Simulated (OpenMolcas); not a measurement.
Run report: Cu³⁺, multiconfigurational calculation

System: Cu³⁺, among 6 point charges of −2.2 e at 1.93 Å, trigonal antiprism (D3d), axial distortion 0.85, whose field is part of the energies.
Method: state-averaged CASSCF, active space 8 electrons in the shell 3d, basis ANO-RCC-VTZP, DKH2 scalar Hamiltonian, spin-orbit coupling by RASSI with atomic mean-field integrals (OpenMolcas).

### Input
```
&GATEWAY
Coord
1

Cu 0.0 0.0 0.0
Basis=ANO-RCC-VTZP
Group=XYZ
NoMove
AngMom=0.0 0.0 0.0
AMFI
XField
3 Angstrom 0
0.000000 1.400558 1.327907 -2.200000
1.212919 -0.700279 1.327907 -2.200000
1.212919 0.700279 -1.327907 -2.200000
&SEWARD
&RASSCF
FileOrb=start.orb
Symmetry=1
Spin=3
nActEl=8 0 0
Inactive=3 6
Ras2=5 0
CIRoot=10 10 1
SDav=10
CIMx=300
Iter=120 100
PrWF=0.3
OrbListing=Nothing
MaxOrb=0
>>> COPY $Project.JobIph JOB001
&RASSCF
FileOrb=start.orb
Symmetry=1
Spin=1
nActEl=8 0 0
Inactive=3 6
Ras2=5 0
CIRoot=15 15 1
SDav=15
CIMx=300
Iter=120 100
PrWF=0.3
OrbListing=Nothing
MaxOrb=0
>>> COPY $Project.JobIph JOB002
&RASSI
NrOfJobIphs=2 10 15
1 2 3 4 5 6 7 8 9 10
1 2 3 4 5 6 7 8 9 10 11 12 13 14 15
IphNames
JOB001
JOB002
EJob
SpinOrbit
DIPRint=1.0
SOCoupling=1000.0
Subsets=2
Property=9
'ANGMOM' 1 'ANGMOM' 2 'ANGMOM' 3 'MLTPL  1' 1 'MLTPL  1' 2 'MLTPL  1' 3
'AMFI' 1 'AMFI' 2 'AMFI' 3
SOProperty=3
'ANGMOM' 1 'ANGMOM' 2 'ANGMOM' 3
```

The file start.orb holds starting orbitals from an earlier step. A driver script formed the levels outside the program, from RASSI's spin-orbit matrix and the active-space energies, averaged over the components of each term or state.

Command:
```bash
OMP_NUM_THREADS=1 MOLCAS_MEM=1689 MOLCAS_PROJECT=a pymolcas a.inp > a.log  # once for each step of the input, in one work folder
```

### Output (extracts)
```
--- SEWARD ---
Basis set label: CU.ANO-RCC...6S5P3D2F1G.

      Electronic valence basis set:
      ------------------
      Associated Effective Charge  29.000000 au
      Associated Actual Charge     29.000000 au
      Nuclear Model: Point charge

      Shell  nPrim  nBasis  Cartesian Spherical Contaminant
         s      21       6        X
         p      15       5        X
         d      10       3                 X
         f       6       2                 X
         g       4       1                 X
                  Relativistic Douglas-Kroll-Hess integrals:
                    - DKH order of Hamiltonian: 2
                    - DKH order of Properties : 0
                  Atomic mean-field integrals
--- RASSCF ---
Wave function specifications:
      -----------------------------

      Number of closed shell electrons          18
      Number of electrons in active shells       8
      Max number of holes in RAS1 space          0
      Max nr of electrons in RAS3 space          0
      Number of inactive orbitals                9
      Number of active orbitals                  5
      Number of secondary orbitals              45
      Spin quantum number                      1.0
      State symmetry                             1
Orbital specifications:
      -----------------------

      Symmetry species                           1   2
                                                ag  au
      Frozen orbitals                            0   0
      Inactive orbitals                          3   6
      Active orbitals                            5   0
      RAS1 orbitals                              0   0
      RAS2 orbitals                              5   0
      RAS3 orbitals                              0   0
      Secondary orbitals                        22  23
      Deleted orbitals                           0   0
      Number of basis functions                 30  29
      Number of CSFs                            10
      Number of root(s) required                10
      Iter CI   SX   CI       RASSCF       Energy    max ROT     max BLB   max BLB  Level Ln srch  Step   QN
          iter iter root      energy       change     param      element    value   shift minimum  type update
 Nr of preliminary CI iterations:   1
      Total energies have been shifted. Add                -1000.00 au
        1   1   10    0  -661.33465436    0.00E+00   1.59E-01*   7  15 1  7.76E-01*  0.00   0.00    SX    NO
        2   1   11    0  -661.69762166   -3.63E-01* -5.17E-02    5  11 2  4.63E-01*  0.34   0.00    SX    NO
        3   1   11    0  -661.77758923   -8.00E-02*  4.67E-02    6  12 2 -2.37E-01*  0.02   0.00    SX    NO
        4   1   12    0  -661.79563456   -1.80E-02*  3.25E-02    5  11 2  1.81E-01*  0.24   0.00    SX    NO
        5   1   11    0  -661.80766939   -1.20E-02*  1.23E-02    6  12 2 -1.24E-01*  0.08   0.60    LS   YES
        6   1   10    0  -661.81782902   -1.02E-02*  3.01E-03    6  12 2 -8.76E-03*  0.14   1.06    QN   YES
        7   1    8    0  -661.81788321   -5.42E-05*  1.59E-03    6  10 1 -1.19E-03*  0.14   1.14    QN   YES
        8   1    7    0  -661.81788650   -3.29E-06* -6.01E-04    6  10 1 -3.43E-04*  0.14   1.31    QN   YES
        9   1    5    0  -661.81788683   -3.26E-07*  2.04E-05    3  11 1 -7.42E-05   0.14   1.06    QN   YES
       10   1    5    0  -661.81788683   -3.10E-09   1.44E-06    3  11 1 -7.51E-06   0.14   1.10    QN   YES
      Convergence after 10 iterations
       11   1    5    0  -661.81788683   -5.37E-11   1.44E-06    8  16 1  1.09E-06   0.14   1.10    QN   YES
      Natural orbitals and occupation numbers for root  1
      sym 1:   1.042837   1.042837   2.000000   1.957163   1.957163
      Natural orbitals and occupation numbers for root  2
      sym 1:   1.776908   1.223092   1.223092   1.776908   2.000000
      Natural orbitals and occupation numbers for root  3
      sym 1:   1.223092   2.000000   1.223092   1.776908   1.776908
::    RASSCF root number  1 Total energy:  -1661.86677504
::    RASSCF root number  2 Total energy:  -1661.85634536
::    RASSCF root number  3 Total energy:  -1661.85634536
::    RASSCF root number  4 Total energy:  -1661.84388493
::    RASSCF root number  5 Total energy:  -1661.84102765
::    RASSCF root number  6 Total energy:  -1661.84102765
::    RASSCF root number  7 Total energy:  -1661.84089682
::    RASSCF root number  8 Total energy:  -1661.75493875
::    RASSCF root number  9 Total energy:  -1661.75493875
::    RASSCF root number 10 Total energy:  -1661.72268800
--- RASSCF ---
Wave function specifications:
      -----------------------------

      Number of closed shell electrons          18
      Number of electrons in active shells       8
      Max number of holes in RAS1 space          0
      Max nr of electrons in RAS3 space          0
      Number of inactive orbitals                9
      Number of active orbitals                  5
      Number of secondary orbitals              45
      Spin quantum number                      0.0
      State symmetry                             1
Orbital specifications:
      -----------------------

      Symmetry species                           1   2
                                                ag  au
      Frozen orbitals                            0   0
      Inactive orbitals                          3   6
      Active orbitals                            5   0
      RAS1 orbitals                              0   0
      RAS2 orbitals                              5   0
      RAS3 orbitals                              0   0
      Secondary orbitals                        22  23
      Deleted orbitals                           0   0
      Number of basis functions                 30  29
      Number of CSFs                            15
      Number of root(s) required                15
      Iter CI   SX   CI       RASSCF       Energy    max ROT     max BLB   max BLB  Level Ln srch  Step   QN
          iter iter root      energy       change     param      element    value   shift minimum  type update
 Nr of preliminary CI iterations:   1
      Total energies have been shifted. Add                -1000.00 au
        1   1   10    0  -661.71903793    0.00E+00  -3.29E-03    8  16 1 -1.11E-02*  0.14   0.00    SX    NO
        2   1    9    0  -661.71914996   -1.12E-04*  1.09E-03    5  10 2 -8.37E-03*  0.13   0.00    SX    NO
        3   1    9    0  -661.71916614   -1.62E-05* -9.77E-04    4  11 2  4.65E-03*  0.14   0.00    SX    NO
        4   1    9    0  -661.71917396   -7.82E-06* -6.96E-04    6  12 2 -3.72E-03*  0.13   0.00    SX    NO
        5   1    8    0  -661.71917815   -4.19E-06*  2.96E-04    4  11 2  2.70E-03*  0.14   0.57    LS   YES
        6   1    7    0  -661.71918319   -5.04E-06* -3.30E-05    6  12 2 -3.56E-05   0.13   1.00    QN   YES
        7   1    5    0  -661.71918320   -4.13E-09  -2.45E-05    6  10 1 -1.30E-05   0.13   1.61    QN   YES
      Convergence after  7 iterations
        8   1    5    0  -661.71918320   -7.89E-10  -2.45E-05    3  11 1 -2.55E-06   0.13   1.61    QN   YES
      Natural orbitals and occupation numbers for root  1
      sym 1:   1.267497   1.731318   1.267939   1.733248   1.999997
      Natural orbitals and occupation numbers for root  2
      sym 1:   1.271406   1.716790   1.264195   1.999310   1.748299
      Natural orbitals and occupation numbers for root  3
      sym 1:   1.758808   1.398310   1.230172   1.652684   1.960027
::    RASSCF root number  1 Total energy:  -1661.77517950
::    RASSCF root number  2 Total energy:  -1661.77517950
::    RASSCF root number  3 Total energy:  -1661.76454148
::    RASSCF root number  4 Total energy:  -1661.76454148
::    RASSCF root number  5 Total energy:  -1661.75700141
::    RASSCF root number  6 Total energy:  -1661.73410833
::    RASSCF root number  7 Total energy:  -1661.73033626
::    RASSCF root number  8 Total energy:  -1661.73033626
::    RASSCF root number  9 Total energy:  -1661.72154955
::    RASSCF root number 10 Total energy:  -1661.72154955
::    RASSCF root number 11 Total energy:  -1661.71179422
::    RASSCF root number 12 Total energy:  -1661.71152390
::    RASSCF root number 13 Total energy:  -1661.68536079
::    RASSCF root number 14 Total energy:  -1661.68536079
::    RASSCF root number 15 Total energy:  -1661.51938494
--- RASSI ---
SPIN-FREE ENERGIES:
  (Shifted by EMIN (a.u.) =      -1661.8667750395)

 SF State       Relative EMIN(au)   Rel lowest level(eV)    D:o, cm**(-1)      L_eff

     1             0.0000000000        0.0000000000              0.0000         3.0
     2             0.0104296803        0.2838060598           2289.0502         3.0
     3             0.0104296842        0.2838061650           2289.0511         3.0
     4             0.0228901090        0.6228715959           5023.7982         3.0
     5             0.0257473849        0.7006220360           5650.8978         3.0
     6             0.0257473849        0.7006220360           5650.8978         3.0
     7             0.0258782167        0.7041821509           5679.6121         3.0
    11             0.0915955405        2.4924416315          20102.8975         2.2
    12             0.0915955419        2.4924416691          20102.8978         2.2
    13             0.1022335546        2.7819167421          22437.6717         2.2
    14             0.1022335604        2.7819169000          22437.6730         2.2
    15             0.1097736298        2.9870926406          24092.5269         2.1
     8             0.1118362852        3.0432203533          24545.2275         1.1
     9             0.1118362905        3.0432204965          24545.2286         1.1
    16             0.1326667123        3.6100451516          29116.9778         3.9
    17             0.1364387759        3.7126882291          29944.8500         3.9
    18             0.1364387788        3.7126883076          29944.8507         3.9
    10             0.1440870404        3.9208081099          31623.4501         1.1
    19             0.1452254889        3.9517868714          31873.3106         3.9
    20             0.1452254922        3.9517869622          31873.3114         3.9
    21             0.1549808215        4.2172429945          34014.3587         4.0
    22             0.1552511425        4.2245988050          34073.6873         4.0
    23             0.1814142461        4.9365331199          39815.8248         4.0
    24             0.1814142461        4.9365331199          39815.8248         4.0
    25             0.3473901020        9.4529662424          76243.3146         0.1
     Dipole printing threshold changed to   1.00000000E+00
Eigenvalues of complex Hamiltonian:
   -----------------------------------
  (Shifted by EMIN (a.u.) =      -1661.8667750395)

 SO State       Relative EMIN(au)   Rel lowest level(eV)    D:o, cm**(-1)     J-value

     1            -0.0030954723        0.0000000000              0.0000         3.7
     2            -0.0021684180        0.0252264324            203.4649         3.4
     3            -0.0021684172        0.0252264523            203.4651         3.4
     4             0.0073152018        0.2832888718           2284.8788         3.3
     5             0.0073152018        0.2832888733           2284.8789         3.3
     6             0.0108201381        0.3786630479           3054.1234         2.8
     7             0.0108201407        0.3786631181           3054.1240         2.8
     8             0.0117741924        0.4046241871           3263.5142         2.9
     9             0.0144211073        0.4766504124           3844.4448         2.2
    10             0.0187600739        0.5947197082           4796.7379         1.7
    11             0.0187600740        0.5947197117           4796.7380         1.7
    12             0.0192093897        0.6069462128           4895.3513         2.8
    13             0.0196027231        0.6176493614           4981.6781         2.9
    14             0.0246873702        0.7560096563           6097.6291         2.7
    15             0.0246873705        0.7560096640           6097.6292         2.7
    16             0.0259527222        0.7904416381           6375.3418         1.4
    17             0.0284428888        0.8582025228           6921.8702         1.5
    18             0.0302463765        0.9072779248           7317.6900         2.2
    19             0.0302463776        0.9072779540           7317.6902         2.2
    20             0.0319254503        0.9529678502           7686.2041         1.2
    21             0.0319254510        0.9529678699           7686.2042         1.2
    22             0.0908251510        2.5557103570          20613.1942         1.3
    23             0.0908251523        2.5557103902          20613.1944         1.3
    24             0.1004334053        2.8171642759          22721.9622         1.9
    25             0.1004334110        2.8171644295          22721.9635         1.9
    26             0.1072761245        3.0033641485          24223.7655         1.9
    27             0.1113239152        3.1135101461          25112.1529         1.1
    28             0.1113239153        3.1135101498          25112.1529         1.1
    29             0.1134956548        3.1726061920          25588.7946         1.5
    30             0.1134956601        3.1726063355          25588.7958         1.5
    31             0.1138461091        3.1821425394          25665.7105         1.0
    32             0.1156177642        3.2303517309          26054.5438         1.5
    33             0.1327763213        3.6972598530          29820.4118         3.9
    34             0.1364832193        3.7981296870          30633.9819         3.7
    35             0.1364832220        3.7981297614          30633.9825         3.7
    36             0.1446045737        4.0191229980          32416.4131         1.6
    37             0.1446045736        4.0191229972          32416.4131         1.6
    38             0.1448029181        4.0245202237          32459.9447         1.5
    39             0.1455175685        4.0439668537          32616.7923         3.3
    40             0.1455175719        4.0439669443          32616.7931         3.3
    41             0.1551018721        4.3047690416          34720.3038         2.9
Weights of the five most important spin-orbit-free states for each spin-orbit state.

 SO State  Total energy (au)           Spin-free states, spin, and weights
 -------------------------------------------------------------------------------------------------------
    1        -0.003095       1 1.0  0.8333    2 1.0  0.0827    3 1.0  0.0827   16 0.0  0.0007    7 1.0  0.0005
    2        -0.002168       1 1.0  0.8568    2 1.0  0.1338    4 1.0  0.0050    6 1.0  0.0018    5 1.0  0.0016
    3        -0.002168       1 1.0  0.8568    3 1.0  0.1338    4 1.0  0.0050    5 1.0  0.0018    6 1.0  0.0016
    4         0.007315       2 1.0  0.4674    3 1.0  0.4619    6 1.0  0.0635    5 1.0  0.0027    4 1.0  0.0018
    5         0.007315       3 1.0  0.4674    2 1.0  0.4619    5 1.0  0.0635    6 1.0  0.0027    4 1.0  0.0018
    6         0.010820       2 1.0  0.7869    1 1.0  0.1224    4 1.0  0.0259    6 1.0  0.0211    5 1.0  0.0207
    7         0.010820       3 1.0  0.7869    1 1.0  0.1224    4 1.0  0.0259    5 1.0  0.0211    6 1.0  0.0207
    8         0.011774       3 1.0  0.4764    2 1.0  0.4764    4 1.0  0.0163    5 1.0  0.0154    6 1.0  0.0154
    9         0.014421       3 1.0  0.4051    2 1.0  0.4051    1 1.0  0.1630    6 1.0  0.0087    5 1.0  0.0087
   10         0.018760       4 1.0  0.6024    7 1.0  0.3484    3 1.0  0.0269    1 1.0  0.0162    5 1.0  0.0031
   11         0.018760       4 1.0  0.6024    7 1.0  0.3484    2 1.0  0.0269    1 1.0  0.0162    6 1.0  0.0031
   12         0.019209       4 1.0  0.4239    6 1.0  0.2644    5 1.0  0.2644    2 1.0  0.0234    3 1.0  0.0234
```

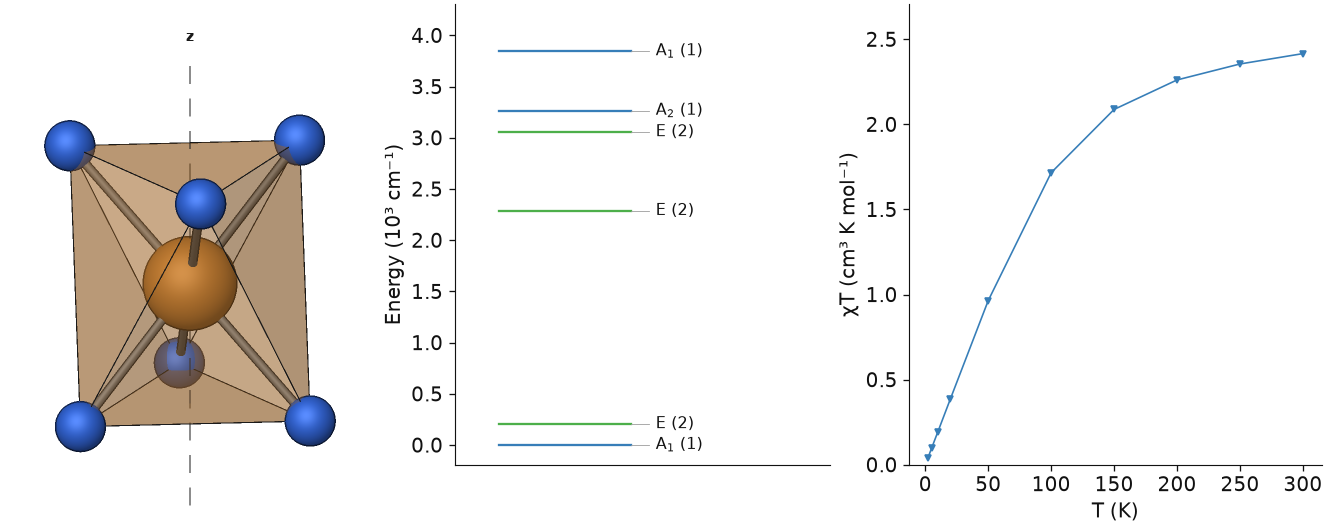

*Cu³⁺ (3d⁸) among 6 point charges of −2.2 e at 1.93 Å, arranged as: trigonal antiprism (D3d), axial distortion 0.85, with its levels and susceptibility. Labels give the representation in O, Td, D4 or D3 as the site allows (double group for half-integer spin) where it could be assigned and, in brackets, the degeneracy; spin-free states, where drawn, share the zero of the spin-orbit levels. Powder susceptibility by Van Vleck's formula.*

The ground level is A₁, non-degenerate, 100 % from states of spin multiplicity 3. The next level lies at 203 cm⁻¹ (E). χT is 0.0388 cm³ K mol⁻¹ at 2 K and 2.42 at 300 K, an effective moment of 4.40 μB.

### Summary

```
                                 quantity                                                                 value
                                  outcome                                                             converged
      energy of the lowest spin-free term                                                   −1661.86678 hartree
    energy of the lowest spin-orbit level                                                   −1661.86987 hartree
largest spread among components of a term                                                              0.0 cm⁻¹
                                 hardware  1 thread of Arm Neoverse V1, 24 GiB of memory available, shared host
                                wall time                                                                 5.6 s
```

### Remarks

Without dynamic correlation the splittings between terms come out too large, often by 20 to 50 %. Limits: point charges lack covalency, field too small at true ligand charges.
